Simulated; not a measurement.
## Single-point calculation of SiF3

SiF3, multiplicity 2, computed with UKS r2SCAN0-D4/def2-TZVPP.

The geometry comes from this level: PBE0-D4/def2-TZVP.

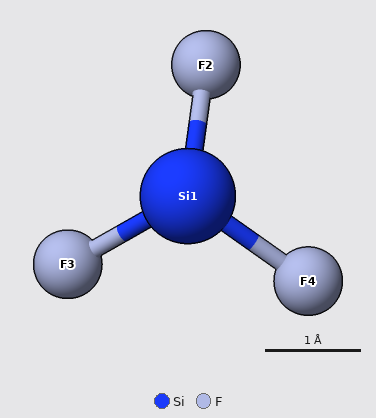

*The structure (ball-and-stick view, seen on its broad side; atoms are numbered from 1 in the order of the input).*

**Results in brief**

| quantity | value |
| --- | --- |
| outcome | converged |
| total energy | −16031.0071 eV |
| mean-field energy | −16030.9918 eV |
| dispersion energy | −0.0154 eV |
| ⟨S²⟩ | 0.752 |
| SCF solution under orbital rotations | stable |
| hardware | 4 CPU threads, shared host |
| wall time | 3.2 s (CPU time 5.6 s) |
| peak memory | 0.75 GiB |

**Input file**
```yaml
crystal:
  periodic: [false, false, false]
  atoms:
    - {symbol: Si, position_ang: [-2.045665, 0.117668, 0.169142]}
    - {symbol: F, position_ang: [-3.306294, 1.053091, -0.019586]}
    - {symbol: F, position_ang: [-2.214290, -0.655715, 1.537956]}
    - {symbol: F, position_ang: [-2.053154, -0.950021, -0.997077]}
basis:
  gaussian: {orbitals: def2-TZVPP}
magnetization: {spin_polarized: true, initial_magnetization: 1}
hamiltonian: {xc: {name: r2SCAN0}, dispersion: d4}
```

Launch command:
```bash
dft run in.yaml --threads 4 --pin off --events-out ev --progress --plain --max-ram 41984MiB --backend cpu
```

**The program's output**
```
Functional definition: r2SCAN0
  name "r2SCAN0"
  cite "Bursch, Neugebauer, Ehlert & Grimme, J. Chem. Phys. 156, 134105 (2022) doi:10.1063/5.0086040"
  cite "Furness, Kaplan, Ning, Perdew & Sun, J. Phys. Chem. Lett. 11, 8208 (2020) doi:10.1021/acs.jpclett.0c02405"
  cite "Furness, Kaplan, Ning, Perdew & Sun, J. Phys. Chem. Lett. 11, 9248 (2020) doi:10.1021/acs.jpclett.0c03077"
  parent r2scan
  parameter a = 0.25
  parameter k0 = 0.174
  parameter k1 = 0.065
  parameter a1 = 4.9479
  exchange = (1 - a)*r2scan_x(k0 = k0, k1 = k1, a1 = a1) + a*exact_x
  correlation = r2scan_c
759 factors; their error is unknown
mean field evaluation 1: about -16027.3606 eV, gradient 3.6e1 eV
mean field evaluation 2: about -16024.0990 eV, gradient 5.1e1 eV
mean field evaluation 4: about -16030.9402 eV, gradient 4.2e-1 eV
mean field evaluation 8: about -16030.9917 eV, gradient 1.7e-2 eV
mean field -16030.99174916 eV, -589.1280805850 hartree, gradient 4.9e-5 eV, S^2 0.751607; 0 other end points of the search recorded, 0 dependent functions left out
reference -16030.99175706 eV, -589.1280808755 hartree; 21, 20 occupied and 114, 115 virtual orbitals, 759 factors
Total energy: -16031.00714794 eV, -589.1286464801 hartree
```

Hardware: 4 threads of AMD EPYC 7R13. The machine was shared with other jobs. The program was a development build.
